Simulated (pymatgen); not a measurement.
# KTiPSe₅ with part of its Ti replaced by Si

KTiPSe₅, monoclinic, space group C2/m (No. 12); a = 18.605 Å, b = 7.428 Å, c = 6.751 Å and β = 98.5° (computed by DFT). Kinematic patterns for neutrons of 1.5402 Å, with 40 % of the Ti atoms replaced at random by Si. Each pattern is scaled to its strongest line.

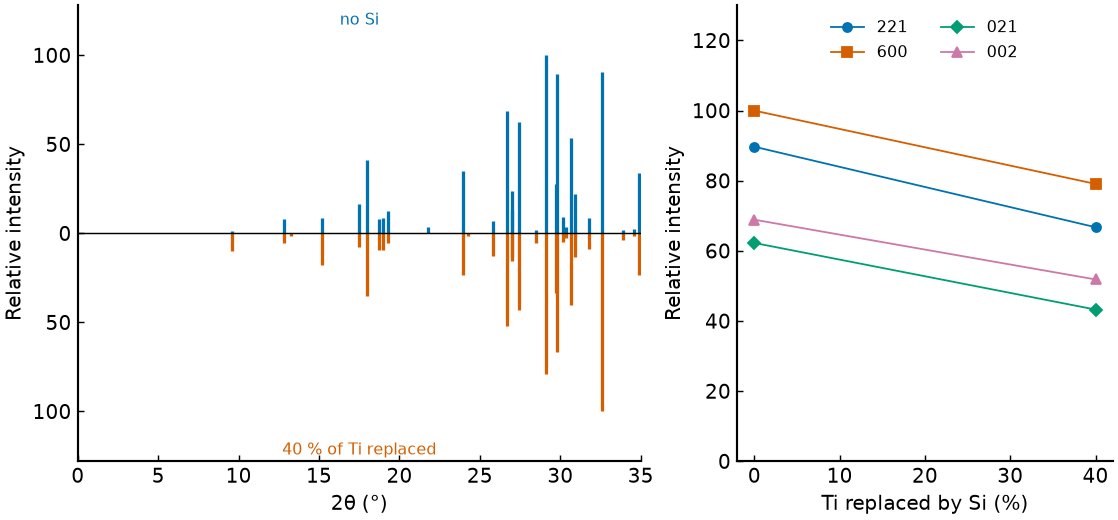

(221) at 29.81° changes most, from 90 % of the strongest line to 67 %. For neutrons Ti has a scattering length of −3.4 fm and Si one of 4.1 fm, so the site's average goes to −0.4 fm. The cell was kept fixed, so the lines stay where they are; in a real solid solution the lattice constants would change too and shift them. The run says nothing on whether this crystal structure is the stable one.

What the underlying runs cost (pymatgen, neutron powder pattern, KTiPSe5): 2 runs, 1.8 to 1.9 s each, on 1 thread of Arm Neoverse V1, shared host.
